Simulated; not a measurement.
# GeNH2 (doublet): one geometry, many settings

What do other methods and options give for GeNH2 (doublet) at this geometry, and how long do they take?

Program: an electronic-structure code, Gaussian basis. Level of theory: the settings change from run to run. These are calculated values, not measurements.

34 further runs of the same task are left out: 12 for a known fault of the program, 7 that didn't finish, 15 set aside as unsound or not needed.

**1. The geometry**

The geometry is a PBE0/def2-TZVP stationary point (not a proven minimum). No spin-orbit coupling is included. The filled d shell of Ge may be among the frozen orbitals whatever the setting's name suggests; the logs give the count.

4 atoms, charge 0, spin multiplicity 2.

Atoms are counted from 1 here; the program's logs count them from 0.

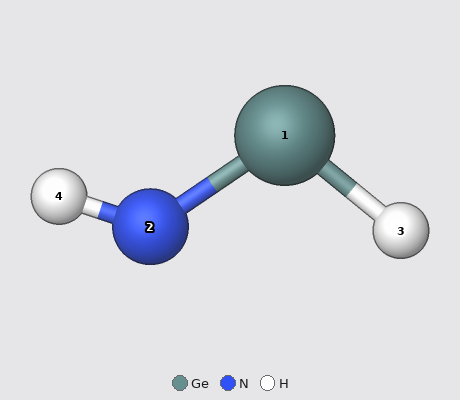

The geometry (germanium teal, nitrogen blue, hydrogen white); atoms are numbered from 1 in the order of the file.

**2. CCSD(T) on ROHF/cc-pVDZ**

in.yaml reads:

```yaml
crystal:
  periodic: [false, false, false]
  atoms:
    - {symbol: Ge, position_ang: [0.000000, -0.050581, 0.287692]}
    - {symbol: N, position_ang: [0.000000, 0.199167, -1.406789]}
    - {symbol: H, position_ang: [0.000000, 1.385599, 0.948607]}
    - {symbol: H, position_ang: [0.000000, -0.508046, -2.132666]}
basis:
  gaussian: {orbitals: cc-pVDZ}
magnetization: {spin_polarized: false, initial_magnetization: 1}
correlation: {method: ccsd_t, electrons: outside_noble_gas}
scf: {lower_state_search: off}
```

Launch:

```bash
dft run in.yaml --threads 1 --pin off --events-out ev --progress --plain --max-ram 2393MiB
```

Standard output:

```text
Functional definition: HF
  name "HF"
  cite "Fock, Z. Phys. 61, 126 (1930) doi:10.1007/BF01340294"
  parent pbe
  exchange = exact_x
  correlation = 0
these checks for a lower state are left out or cut short: stability, starts, cluster_reference, orbital_swaps, neighbouring_geometries, increment
551 factors; integrals over basis functions are off by at most 1.2e-3 eV
mean field evaluation 1: about -57979.5168 eV, gradient 3.7e1 eV
mean field evaluation 2: about -57979.5194 eV, gradient 3.7e1 eV
mean field evaluation 4: about -57983.3916 eV, gradient 3.9e0 eV
mean field evaluation 8: about -57983.5094 eV, gradient 1.1e0 eV
mean field evaluation 16: about -57983.7465 eV, gradient 1.9e-4 eV
mean field -57983.74650147 eV, -2130.8633811339 hartree, gradient 2.1e-6 eV, S^2 0.750000; 0 other end points of the search recorded, 0 dependent functions left out
15 core orbitals not correlated: weight in the atoms' cores, before any rotation towards them, 0.995 or more for the frozen orbitals, at most 0.004 for the correlated occupied ones
reference -57983.74650147 eV, -2130.8633811339 hartree; 6, 5 occupied and 30, 31 virtual orbitals, 551 factors
second order -6.27850892 eV of doubles, -0.11079883 eV of singles
cycle   1  -6.80127506 eV  change   -4.1e-1 eV  update   1.2e-1
cycle   2  -7.18622725 eV  change   -3.8e-1 eV  update   5.7e-2
cycle   3  -7.38133158 eV  change   -2.0e-1 eV  update   5.2e-2
cycle   4  -7.46094476 eV  change   -8.0e-2 eV  update   3.2e-2
cycle   5  -7.49071718 eV  change   -3.0e-2 eV  update   1.3e-2
cycle   6  -7.50188063 eV  change   -1.1e-2 eV  update   5.8e-3
cycle   7  -7.50145563 eV  change    4.2e-4 eV  update   2.1e-3
cycle   8  -7.50394242 eV  change   -2.5e-3 eV  update   1.1e-3
cycle   9  -7.50295981 eV  change    9.8e-4 eV  update   4.2e-4
cycle  10  -7.50334825 eV  change   -3.9e-4 eV  update   1.7e-4
cycle  11  -7.50331051 eV  change    3.8e-5 eV  update   8.2e-5
cycle  12  -7.50331184 eV  change   -1.3e-6 eV  update   4.0e-5
cycle  13  -7.50329415 eV  change    1.8e-5 eV  update   2.1e-5
cycle  14  -7.50329794 eV  change   -3.8e-6 eV  update   1.0e-5
perturbative correction -0.30074020 eV, -0.0110519985 hartree
Total energy: -57991.55053961 eV, -2131.1501742458 hartree
Checks for a lower state left out: stability, starts, cluster_reference, orbital_swaps, neighbouring_geometries, increment
```

Wall time 0.87 s (1 thread of Intel Xeon 6975P-C, shared host).

From the report: correlation -7.8040 eV; T1 0.089; largest double amplitude 0.12.

**3. HF/cc-pVDZ**

in.yaml: that of step 2 with these lines changed.

```diff
@@ -9,4 +9,6 @@
   gaussian: {orbitals: cc-pVDZ}
-magnetization: {spin_polarized: false, initial_magnetization: 1}
-correlation: {method: ccsd_t, electrons: outside_noble_gas}
+magnetization: {spin_polarized: true, initial_magnetization: 1}
+hamiltonian: {xc: hf}
+accuracy: high
 scf: {lower_state_search: off}
+output: {orbitals: {seedname: orbitals}}
```

Same command.

Standard output:

```text
Functional definition: HF
  name "HF"
  cite "Fock, Z. Phys. 61, 126 (1930) doi:10.1007/BF01340294"
  parent pbe
  exchange = exact_x
  correlation = 0
these checks for a lower state are left out or cut short: stability, starts, cluster_reference, orbital_swaps, neighbouring_geometries, increment
1074 factors; integrals over basis functions are off by at most 4.4e-9 eV
mean field evaluation 1: about -57979.6864 eV, gradient 2.7e1 eV
mean field evaluation 2: about -57979.6957 eV, gradient 2.7e1 eV
mean field evaluation 4: about -57983.6171 eV, gradient 2.6e0 eV
mean field evaluation 8: about -57983.9270 eV, gradient 7.5e-1 eV
mean field evaluation 16: about -57983.9999 eV, gradient 1.1e-8 eV
mean field -57983.99988195 eV, -2130.8726926950 hartree, gradient 2.0e-8 eV, S^2 0.829802; 0 other end points of the search recorded, 0 dependent functions left out
reference -57983.99988195 eV, -2130.8726926950 hartree; 21, 20 occupied and 30, 31 virtual orbitals, 1074 factors
Total energy: -57983.99988195 eV, -2130.8726926950 hartree
Checks for a lower state left out: stability, starts, cluster_reference, orbital_swaps, neighbouring_geometries, increment
```

Run time: 0.84 s. Hardware: 1 thread of Intel Xeon 6975P-C, shared host.

From the report: ⟨S²⟩ of the determinant 0.830 (pure doublet: 0.75).

**4. NEVPT2(1,2)/cc-pVDZ**

in.yaml: that of step 3 with these lines changed.

```diff
@@ -9,6 +9,3 @@
   gaussian: {orbitals: cc-pVDZ}
-magnetization: {spin_polarized: true, initial_magnetization: 1}
-hamiltonian: {xc: hf}
-accuracy: high
-scf: {lower_state_search: off}
-output: {orbitals: {seedname: orbitals}}
+magnetization: {spin_polarized: false, initial_magnetization: 1}
+correlation: {method: sc_nevpt2, electrons: outside_noble_gas, active_space: {window: {electrons: 1, orbitals: 2}}}
```

Launched as before.

Standard output:

```text
Functional definition: HF
  name "HF"
  cite "Fock, Z. Phys. 61, 126 (1930) doi:10.1007/BF01340294"
  parent pbe
  exchange = exact_x
  correlation = 0
551 factors; integrals over basis functions are off by at most 1.2e-3 eV
mean field evaluation 1: about -57979.5168 eV, gradient 3.7e1 eV
mean field evaluation 2: about -57979.5194 eV, gradient 3.7e1 eV
mean field evaluation 4: about -57983.3916 eV, gradient 3.9e0 eV
mean field evaluation 8: about -57983.5094 eV, gradient 1.1e0 eV
mean field evaluation 16: about -57983.7465 eV, gradient 1.9e-4 eV
mean field evaluation 32: about -57980.6753 eV, gradient 1.8e1 eV
mean field evaluation 64: about -57983.7388 eV, gradient 5.1e-1 eV
mean field evaluation 96: about -57983.7465 eV, gradient 2.1e-6 eV
mean field -57983.74650147 eV, -2130.8633811339 hartree, gradient 2.1e-6 eV, S^2 0.750000; 11 other end points of the search recorded, 0 dependent functions left out
reference -57983.74650147 eV, -2130.8633811339 hartree; 21, 20 occupied and 30, 31 virtual orbitals, 551 factors
state -57983.74650147 eV, -2130.8633811339 hartree
state -57983.74650147 eV, -2130.8633811339 hartree; corrected -57990.11695210 eV, -2131.0974908765 hartree
WARN: 1 active orbitals are nearly empty or full. The corrections depend on them more than the energy does, and are more stable in an active space without them
Total energy: -57990.11695210 eV, -2131.0974908765 hartree
```

Run time: 3.2 s. Hardware: 1 thread of Intel Xeon 6975P-C, shared host.

From the report: 1 determinant; active occupations 1.00, 0.00. The report marks this result as in doubt.

**5. CASSCF(9,6)/cc-pVDZ**

in.yaml: that of step 4 with these lines changed.

```diff
@@ -10,2 +10,4 @@
 magnetization: {spin_polarized: false, initial_magnetization: 1}
-correlation: {method: sc_nevpt2, electrons: outside_noble_gas, active_space: {window: {electrons: 1, orbitals: 2}}}
+correlation: {active_space: {window: {electrons: 9, orbitals: 6}, states: [{multiplicity: 2, weights: [0.5, 0.5, 1, 1]}]}}
+accuracy: high
+output: {forces: true}
```

Launched as before.

Standard output:

```text
Functional definition: HF
  name "HF"
  cite "Fock, Z. Phys. 61, 126 (1930) doi:10.1007/BF01340294"
  parent pbe
  exchange = exact_x
  correlation = 0
1074 factors; integrals over basis functions are off by at most 4.4e-9 eV
mean field evaluation 1: about -57979.5086 eV, gradient 3.7e1 eV
mean field evaluation 2: about -57979.5179 eV, gradient 3.7e1 eV
mean field evaluation 4: about -57983.3916 eV, gradient 3.9e0 eV
mean field evaluation 8: about -57983.5096 eV, gradient 1.1e0 eV
mean field evaluation 16: about -57983.7467 eV, gradient 2.1e-4 eV
mean field evaluation 32: about -57982.1562 eV, gradient 6.3e0 eV
mean field evaluation 64: about -57983.7317 eV, gradient 1.4e0 eV
mean field evaluation 96: about -57982.9480 eV, gradient 2.5e-2 eV
mean field -57983.74671587 eV, -2130.8633890132 hartree, gradient 2.1e-8 eV, S^2 0.750000; 11 other end points of the search recorded, 0 dependent functions left out
reference -57983.74671587 eV, -2130.8633890132 hartree; 21, 20 occupied and 30, 31 virtual orbitals, 1074 factors
state -57984.70581176 eV, -2130.8986351371 hartree
state -57983.27654582 eV, -2130.8461105825 hartree
state -57982.31386442 eV, -2130.8107326934 hartree
state -57982.24396881 eV, -2130.8081640773 hartree
the calculation of the forces begins
Total energy: -57982.84967067 eV, -2130.8304232101 hartree
Atom 0 at     0.000000    -0.050581     0.287692 Å, force    -0.000000     0.117907     3.617636 eV/Å
Atom 1 at     0.000000     0.199167    -1.406789 Å, force     0.000000    -0.206728    -3.529921 eV/Å
Atom 2 at     0.000000     1.385599     0.948607 Å, force     0.000000    -0.378348    -0.099813 eV/Å
Atom 3 at     0.000000    -0.508046    -2.132666 Å, force    -0.000000     0.467169     0.012098 eV/Å
Dipole moment:     0.000000    -0.233736    -0.067253 e Å
```

It took 4.8 s on 1 thread of Intel Xeon 6975P-C, shared host.

From the report: 90 determinants; active occupations (of the averaged states) 2.00, 2.00, 1.67, 1.66, 1.15, 0.52.

**6. HF/cc-pVDZ**

in.yaml reads:

```yaml
crystal:
  periodic: [false, false, false]
  atoms:
    - {symbol: Ge, position_ang: [0.000000, -0.050581, 0.287692]}
    - {symbol: N, position_ang: [0.000000, 0.199167, -1.406789]}
    - {symbol: H, position_ang: [0.000000, 1.385599, 0.948607]}
    - {symbol: H, position_ang: [0.000000, -0.508046, -2.132666]}
basis:
  gaussian: {orbitals: cc-pVDZ}
magnetization: {spin_polarized: true, initial_magnetization: 1}
hamiltonian: {xc: hf}
scf: {lower_state_search: full}
output: {orbitals: {seedname: orbitals}}
```

The command is unchanged.

Standard output:

```text
Functional definition: HF
  name "HF"
  cite "Fock, Z. Phys. 61, 126 (1930) doi:10.1007/BF01340294"
  parent pbe
  exchange = exact_x
  correlation = 0
551 factors; integrals over basis functions are off by at most 1.2e-3 eV
mean field evaluation 1: about -57979.6945 eV, gradient 2.7e1 eV
mean field evaluation 2: about -57979.6971 eV, gradient 2.7e1 eV
mean field evaluation 4: about -57983.6166 eV, gradient 2.6e0 eV
mean field evaluation 8: about -57983.9268 eV, gradient 7.5e-1 eV
mean field evaluation 16: about -57983.9997 eV, gradient 2.3e-5 eV
mean field evaluation 32: about -57983.9872 eV, gradient 1.4e-1 eV
mean field evaluation 64: about -57977.3819 eV, gradient 1.8e1 eV
mean field evaluation 96: about -57978.4126 eV, gradient 1.2e1 eV
mean field evaluation 128: about -57983.9996 eV, gradient 1.1e-2 eV
mean field evaluation 160: about -57929.2524 eV, gradient 1.3e2 eV
mean field evaluation 192: about -57969.0029 eV, gradient 5.0e1 eV
mean field evaluation 224: about -57953.8086 eV, gradient 6.7e1 eV
mean field -57983.99966800 eV, -2130.8726848324 hartree, gradient 6.3e-6 eV, S^2 0.829802; 8 other end points of the search recorded, 0 dependent functions left out
reference -57983.99966800 eV, -2130.8726848324 hartree; 21, 20 occupied and 30, 31 virtual orbitals, 551 factors
Total energy: -57983.99966800 eV, -2130.8726848324 hartree
```

It took 2.4 s on 1 thread of Intel Xeon 6975P-C, shared host.

From the report: ⟨S²⟩ of the determinant 0.830 (pure doublet: 0.75).

**7. NEVPT2(3,8)/cc-pVDZ**

in.yaml: that of step 6 with these lines changed.

```diff
@@ -9,5 +9,5 @@
   gaussian: {orbitals: cc-pVDZ}
-magnetization: {spin_polarized: true, initial_magnetization: 1}
-hamiltonian: {xc: hf}
+magnetization: {spin_polarized: false, initial_magnetization: 1}
+correlation: {method: sc_nevpt2, electrons: outside_noble_gas, active_space: {window: {electrons: 3, orbitals: 8}, states: [{multiplicity: 2, weights: [0.5, 0.5]}, {multiplicity: 4, weights: [1]}]}}
 scf: {lower_state_search: full}
-output: {orbitals: {seedname: orbitals}}
+output: {forces: true}
```

The command is unchanged.

Standard output:

```text
Functional definition: HF
  name "HF"
  cite "Fock, Z. Phys. 61, 126 (1930) doi:10.1007/BF01340294"
  parent pbe
  exchange = exact_x
  correlation = 0
998 factors; integrals over basis functions are off by at most 2.2e-7 eV
mean field evaluation 1: about -57979.4890 eV, gradient 3.7e1 eV
mean field evaluation 2: about -57979.5198 eV, gradient 3.7e1 eV
mean field evaluation 4: about -57983.3897 eV, gradient 3.9e0 eV
mean field evaluation 8: about -57983.5075 eV, gradient 1.1e0 eV
mean field evaluation 16: about -57983.7467 eV, gradient 1.9e-4 eV
mean field evaluation 32: about -57978.0822 eV, gradient 2.9e1 eV
mean field evaluation 64: about -57980.5647 eV, gradient 1.7e-6 eV
mean field evaluation 96: about -57982.9476 eV, gradient 1.8e-1 eV
mean field evaluation 128: about -57983.4062 eV, gradient 7.9e-1 eV
mean field evaluation 160: about -57982.9480 eV, gradient 2.0e-6 eV
mean field evaluation 192: about -57983.7467 eV, gradient 5.1e-6 eV
mean field -57983.74671570 eV, -2130.8633890069 hartree, gradient 5.1e-6 eV, S^2 0.750000; 16 other end points of the search recorded, 0 dependent functions left out
reference -57983.74671570 eV, -2130.8633890069 hartree; 21, 20 occupied and 30, 31 virtual orbitals, 998 factors
state -57984.34759967 eV, -2130.8854710855 hartree
state -57983.60063173 eV, -2130.8580205199 hartree
state -57984.34759967 eV, -2130.8854710855 hartree; corrected -57990.12330921 eV, -2131.0977244961 hartree
state -57983.60063173 eV, -2130.8580205199 hartree; corrected -57988.88795052 eV, -2131.0523259017 hartree
state -57982.29737901 eV, -2130.8101268659 hartree
state -57982.29737901 eV, -2130.8101268659 hartree; corrected -57987.63366558 eV, -2131.0062317804 hartree
the calculation of the forces begins
Total energy: -57988.56964773 eV, -2131.0406284897 hartree
Atom 0 at     0.000000    -0.050581     0.287692 Å, force     0.000000    -0.447254     4.556592 eV/Å
Atom 1 at     0.000000     0.199167    -1.406789 Å, force    -0.000000     1.369346    -4.319009 eV/Å
Atom 2 at     0.000000     1.385599     0.948607 Å, force    -0.000000    -0.358010    -0.117069 eV/Å
Atom 3 at     0.000000    -0.508046    -2.132666 Å, force    -0.000000    -0.564082    -0.120515 eV/Å
Dipole moment:    -0.000000    -0.276785    -0.121188 e Å
```

Wall time 12 s (1 thread of Intel Xeon 6975P-C, shared host).

From the report: 112 determinants; active occupations (of the averaged states) 1.22, 1.19, 0.57, 0.01, 0.00, 0.00, 0.00, 0.00.

**8. All runs side by side**

 † marks a result that the program doubts.

```csv
level,correlated,functions,energy (eV),time
CCSD(T) on ROHF/cc-pVDZ,outside noble gas,51,-57991.5505,0.87 s
HF/cc-pVDZ,,51,-57983.9999,0.84 s
"NEVPT2(1,2)/cc-pVDZ †",outside noble gas,51,-57990.1170,3.2 s
"CASSCF(9,6)/cc-pVDZ (mean of several states)",,51,-57982.8497,4.8 s
HF/cc-pVDZ,,51,-57983.9997,2.4 s
"NEVPT2(3,8)/cc-pVDZ (mean of several states)",outside noble gas,51,-57988.5696,12 s
```

**9. Outcome**

| quantity | value |
| --- | --- |
| runs | 6 |
| quickest | HF/cc-pVDZ, 0.84 s |
| slowest | NEVPT2(3,8)/cc-pVDZ (mean of several states), 12 s |

What this shows: Total energies in different bases, with other cores or another treatment of relativity can't be set against each other. NEVPT2(3,8)/cc-pVDZ (mean of several states) took 14 times as long as HF/cc-pVDZ; the jobs differ in more than the method.
